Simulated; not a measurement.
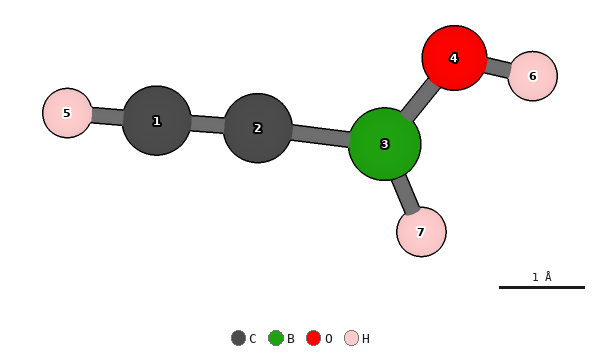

Figure 1. The structure as given in the input (ball-and-stick view, seen at a tilt; atoms are numbered from 1 in the order of the input). Bond lengths as drawn: B–C 1.52 Å, B–H 1.20 Å, B–O 1.35 Å, C–C 1.21 Å, C–H 1.07 Å and H–O 0.96 Å.

# Run report: C₂H₃BO, single-point calculation

System: C₂H₃BO.
Method: RKS r2SCAN-D4/def2-TZVPP.

The geometry comes from this level: PBE0-D4/def2-TZVP.

## Input
```yaml
crystal:
  periodic: [false, false, false]
  atoms:
    - {symbol: C, position_ang: [-0.568282, -0.294049, 1.888739]}
    - {symbol: C, position_ang: [-0.278929, -0.172108, 0.724343]}
    - {symbol: B, position_ang: [0.030025, -0.075500, -0.764379]}
    - {symbol: O, position_ang: [0.979856, 0.791635, -1.178987]}
    - {symbol: H, position_ang: [-0.816324, -0.394010, 2.920322]}
    - {symbol: H, position_ang: [1.102196, 0.780228, -2.131247]}
    - {symbol: H, position_ang: [-0.562590, -0.759755, -1.551447]}
basis:
  gaussian: {orbitals: def2-TZVPP}
hamiltonian: {xc: r2scan, dispersion: d4}
```

Hardware: 2 threads of Arm Neoverse V1, 95 GiB of memory available, shared host.

Launch command:
```bash
dft run in.yaml --threads 2 --pin off --events-out ev --progress --plain --max-ram 4352MiB
```

## Log
```
Functional definition: r2SCAN
  name "r2SCAN"
  cite "Furness, Kaplan, Ning, Perdew & Sun, J. Phys. Chem. Lett. 11, 8208 (2020) doi:10.1021/acs.jpclett.0c02405"
  cite "Furness, Kaplan, Ning, Perdew & Sun, J. Phys. Chem. Lett. 11, 9248 (2020) doi:10.1021/acs.jpclett.0c03077"
  parent r2scan
  parameter k0 = 0.174
  parameter k1 = 0.065
  parameter a1 = 4.9479
  exchange = r2scan_x(k0 = k0, k1 = k1, a1 = a1)
  correlation = r2scan_c
857 factors; their error is unknown
mean field evaluation 1: about -4836.3530 eV, gradient 6.5e1 eV
mean field evaluation 2: about -4824.6310 eV, gradient 1.0e2 eV
mean field evaluation 4: about -4844.4810 eV, gradient 1.1e1 eV
mean field evaluation 8: about -4844.7750 eV, gradient 2.7e-1 eV
mean field evaluation 16: about -4844.7611 eV, gradient 8.2e-5 eV
mean field -4844.76105712 eV, -178.0416849522 hartree, gradient 2.8e-5 eV, S^2 0.000000; 0 other end points of the search recorded, 0 dependent functions left out
reference -4844.76106816 eV, -178.0416853580 hartree; 14, 14 occupied and 152, 152 virtual orbitals, 857 factors
Total energy: -4844.78387205 eV, -178.0425233855 hartree
```

## Key numbers

| quantity | value |
| --- | --- |
| outcome | converged |
| total energy | −4844.7839 eV |
| mean-field energy | −4844.7611 eV |
| dispersion energy | −0.0228 eV |
| SCF solution under orbital rotations | stable |
| wall time | 3.2 s (CPU time 5.9 s) |
| peak memory | 0.16 GiB |
